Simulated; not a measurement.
**A series of single points on NiPt**

System: NiPt (R-3m, 2 atoms in the cell).
Method: Kohn-Sham DFT of a periodic cell, PBEsol, all-electron LAPW, scalar-relativistic, spin-polarised.

The 5 runs differ only in the geometry, by a strain of the cell at fixed fractional positions. Against run 3, the strain is εxx = η and εyy = η. The structure derives from a Materials Project entry.

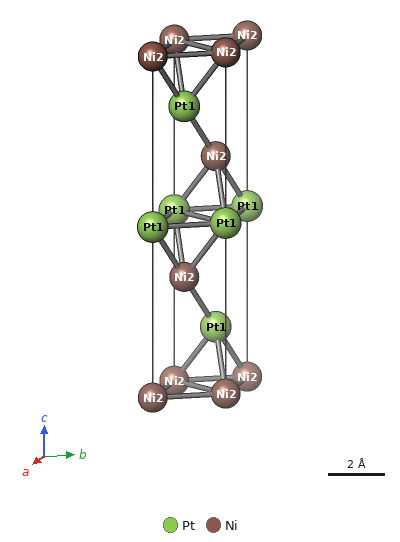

Figure 1. The structure of run 3 (ball-and-stick view of the cell 3 times as large as that of the calculation, set on its symmetry axes, seen slightly off an axis; atoms are numbered from 1 in the order of the input).

**Input of run 3**
```yaml
crystal:
  lattice:
    - [1.3535998424, 0.7815012334, 4.2296453483]
    - [-1.3535998424, 0.7815012334, 4.2296453483]
    - [0.0, -1.5630024668, 4.2296453483]
  atoms:
    - { symbol: Pt, position: [0.5, 0.5, 0.5] }
    - { symbol: Ni, position: [0.0, 0.0, 0.0], spin: 1.0 }
kpoints:
  mp_grid: { grid: [11, 11, 11] }
scf:
  occupations: { method: fermi_dirac, width: 0.05 }
hamiltonian:
  xc: pbesol
  pseudopotentials: { kind: all_electron, lapw: { basis_error: 0.001 } }
magnetization:
  spin_polarized: true
output:
  forces: true
  stress: true
  eigenvalues: true
```

Command:
```bash
dft run input.yaml --threads 2 --pin off --max-ram 6144MiB --backend cpu --events-out ev --progress --plain --runs-dir out
```

Lattice vectors (Å) and fractional positions of run 3:
```
   1.353600    0.781501    4.229645
  -1.353600    0.781501    4.229645
   0.000000   -1.563002    4.229645
Pt  0.500000  0.500000  0.500000
Ni  0.000000  0.000000  0.000000
```

Run 2 differs from it as follows:
```diff
-    - [1.3535998424, 0.7815012334, 4.2296453483]
-    - [-1.3535998424, 0.7815012334, 4.2296453483]
-    - [0.0, -1.5630024668, 4.2296453483]
+    - [1.3265278456, 0.7658712087, 4.2296453483]
+    - [-1.3265278456, 0.7658712087, 4.2296453483]
+    - [0.0, -1.5317424175, 4.2296453483]
```

**Results, with one run withheld**

| run | strain parameter η (%) | free energy per atom, from the lowest run given (meV) | pressure (GPa) |
| --- | --- | --- | --- |
| 1 | −4.0000 | 36.32 | 15.80 |
| 2 | −2.0000 | ? | ? |
| 3 | 0.0000 | 0.00 | −7.23 |
| 4 | 2.0000 | 41.22 | −14.86 |
| 5 | 4.0000 | 109.92 | −20.55 |

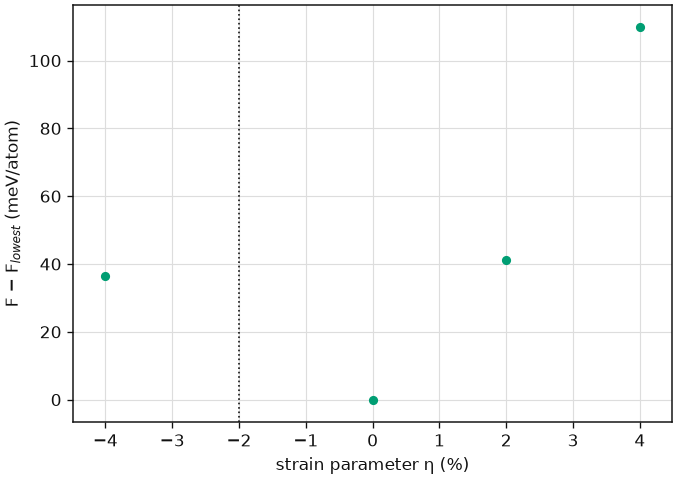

Figure 2. Free energy per atom of the runs given; the dotted line marks run 2.

Estimate the energy of run 2 from the others.

A quadratic polynomial in the coordinate, fitted to the 4 runs given, misses them by at most 2.64 meV per atom. With x = η − 0.5000, it reads F = 7.7803 + 13.832 x + 4.4668 x² (meV per atom). At run 2 it gives 1.12 meV per atom, and the run itself gives −5.05. The fit has its minimum at η = −1.0483 %. So low a polynomial doesn't follow these energies more closely.

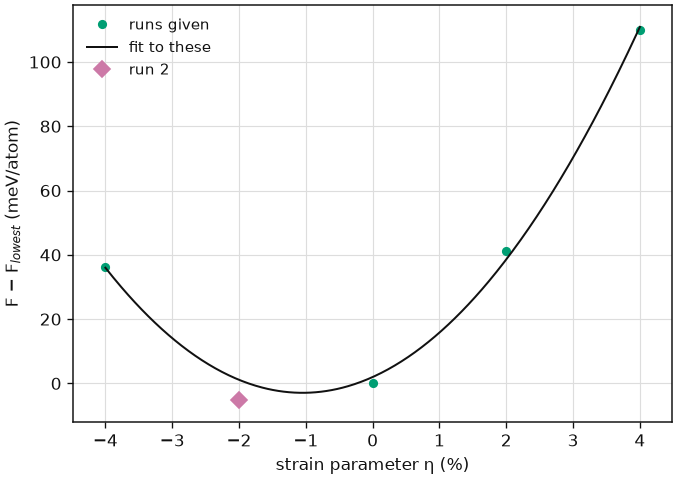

Figure 3. The fit and the withheld run.

**Output, shortened to warnings, some set-up lines, iterations and results (run 2)**
```
Basis set: ecut = 299.9738705821636 eV, 323 PW (Γ), FFT grids on a1−a3, a2−a3, a3, exchange–correlation at level 2
Symmetry: 12 space group operations
k-points: 146 of 1331
Initial density: superposition of atomic densities (chi_scale 0.1, normalization cell)
[...]
SCF iter   1: F=—  HF=-542167.586060 eV  |F-HF|=—  |Δ(HF+E_count)|=         —  Δρ=6.81e-2 (↑3.73e-2 ↓6.81e-2)  dr2=6.67e0  dr2_m=1.72e-1  M=0.171 μB ∫|m|=0.196 μB  β_m=0.30  …
SCF iter   2: F=—  HF=-542166.597450 eV  |F-HF|=—  |Δ(HF+E_count)|=   9.89e-1  Δρ=1.08e-2 (↑5.54e-3 ↓1.08e-2)  dr2=4.78e-2  dr2_m=8.35e-3  M=0.971 μB ∫|m|=1.011 μB  β_m=0.28  …
SCF iter   3: F=—  HF=-542166.428101 eV  |F-HF|=—  |Δ(HF+E_count)|=         —  Δρ=1.95e-2 (↑7.43e-3 ↓1.95e-2)  dr2=5.45e-1  dr2_m=1.22e-2  M=0.693 μB ∫|m|=0.733 μB  β_m=0.31  …
SCF iter   4: F=—  HF=-542166.398488 eV  |F-HF|=—  |Δ(HF+E_count)|=   2.96e-2  Δρ=1.14e-2 (↑5.06e-3 ↓1.14e-2)  dr2=2.19e-1  dr2_m=2.85e-3  M=0.831 μB ∫|m|=0.881 μB  β_m=0.41  …
SCF iter   5: F=—  HF=-542166.377092 eV  |F-HF|=—  |Δ(HF+E_count)|=   2.14e-2  Δρ=4.51e-3 (↑4.36e-3 ↓4.51e-3)  dr2=1.76e-2  dr2_m=3.18e-3  M=0.980 μB ∫|m|=1.048 μB  β_m=0.71  …
SCF iter   6: F=—  HF=-542166.387647 eV  |F-HF|=—  |Δ(HF+E_count)|=   1.06e-2  Δρ=2.70e-3 (↑2.08e-3 ↓2.70e-3)  dr2=3.06e-3  dr2_m=9.42e-4  M=1.007 μB ∫|m|=1.090 μB  β_m=0.58  …
SCF iter   7: F=—  HF=-542166.371892 eV  |F-HF|=—  |Δ(HF+E_count)|=   1.58e-2  Δρ=1.46e-3 (↑7.56e-4 ↓1.46e-3)  dr2=2.55e-3  dr2_m=1.38e-4  M=1.013 μB ∫|m|=1.105 μB  β_m=0.55  …
SCF iter   8: F=—  HF=-542166.371410 eV  |F-HF|=—  |Δ(HF+E_count)|=   4.82e-4  Δρ=6.68e-4 (↑3.24e-4 ↓6.68e-4)  dr2=3.04e-4  dr2_m=4.26e-5  M=1.024 μB ∫|m|=1.122 μB  β_m=0.78  …
SCF iter   9: F=—  HF=-542166.371340 eV  |F-HF|=—  |Δ(HF+E_count)|=   6.91e-5  Δρ=2.22e-4 (↑1.66e-4 ↓2.22e-4)  dr2=7.33e-5  dr2_m=3.84e-6  M=1.026 μB ∫|m|=1.124 μB  β_m=0.89  …
SCF iter  10: F=—  HF=-542166.371331 eV  |F-HF|=—  |Δ(HF+E_count)|=   9.65e-6  Δρ=1.22e-4 (↑9.76e-5 ↓1.22e-4)  dr2=1.53e-5  dr2_m=1.92e-6  M=1.026 μB ∫|m|=1.124 μB  β_m=0.94  …
SCF iter  11: F=—  HF=-542166.371328 eV  |F-HF|=—  |Δ(HF+E_count)|=   2.73e-6  Δρ=3.02e-5 (↑2.37e-5 ↓3.02e-5)  dr2=3.77e-7  dr2_m=1.36e-7  M=1.026 μB ∫|m|=1.124 μB  β_m=0.93  …
SCF iter  12: F=—  HF=-542166.371328 eV  |F-HF|=—  |Δ(HF+E_count)|=   1.34e-7  Δρ=6.81e-6 (↑6.81e-6 ↓6.77e-6)  dr2=2.52e-8  dr2_m=6.59e-10  M=1.026 μB ∫|m|=1.124 μB  β_m=0.92 …
SCF iter  13: F=-542166.371328 eV  HF=-542166.371328 eV  |F-HF|=1.87e-8  |Δ(HF+E_count)|=   1.21e-8  Δρ=2.66e-6 (↑1.40e-6 ↓2.66e-6)  dr2=8.43e-9  dr2_m=1.87e-10  M=1.026 μB …
SCF 1 converged in 13 iterations: F = -542166.371328 eV  dr2 = 8.43e-9
SCF converged after 13 iterations
Magnetization: 1.0260 μB (30.5130 up, 29.4870 down)
Absolute magnetization: 1.1239 μB (∫|ρ↑−ρ↓|)
Spin contamination: 0.0123 ħ² per cell (⟨S²⟩ above its minimum at these occupations)
Per-site moments (μB) at R_I (Å): [(0.25462365336586856, 1.3265278258233515), (0.8027967058892429, 1.2847380689845678)]
Free energy (F): -542166.371328 eV
Harris-Foulkes:  -542166.371328 eV  (|F-HF|=1.87e-8)
Internal energy: -542166.347708 eV  (E = F + TS)
E sigma→0 (E₀):  -542166.359518 eV
Entropy (-TS):   -0.023620 eV (-11.810 meV/atom)
Fermi energy:    24.593109 eV
--- Per-component energies (eV) ---
  E_band       = -3663.925875
  E_kinetic    = 610686.131044
  E_xc         = -11249.477576
  E_electrostatic = -1141603.001176  (all electrons and nuclei)
  E_smearing   = -0.023620  (= −TS)
  E_closure    = 0.000000  (closes the sum)
  E_atoms      = -542151.527192  (free atoms, spherical and without spin; not in F)
  Σ components = -542166.371328   (vs F -542166.371328, Δ=0.00e0)
  Basis errors (estimates in eV, not in F): energy 2.3e-4 per atom: plane waves 1.7e-4 (8.9e-5 summed), levels above the bands 2.0e-142, relativity 3.9e-8, radial functions 5.1e-5, core shells 4.1e-7; eigenvalues (radial functions only) 2.3e-6; not estimated: angular momenta, meshes, grids; target …
--- Forces (eV/Å), atoms counted from 1 ---
  atom   1  Pt    -0.00000000    -0.00000000     0.00000000
  atom   2  Ni     0.00000000    -0.00000000    -0.00000000
  max |Σ_I F_I| component: 3.16e-30 eV/Å
--- Stress (GPa, compression-positive) ---
        4.988745      -0.000000       0.000000
       -0.000000       4.988745       0.000000
        0.000000       0.000000      -1.531745
  P = ⅓ Tr σ = 2.8152 GPa (28.152 kbar)
```

Notes: Spin–orbit coupling is left out, which matters for Pt.

Run times: 5 timed runs behind this (PBEsol single point; inputs of 2 atoms) took 34 to 40 s of wall time each (median 36 s), on 2 threads of Intel Xeon 6975P-C (Granite Rapids). The hosts were shared with other jobs. The program was a development build.
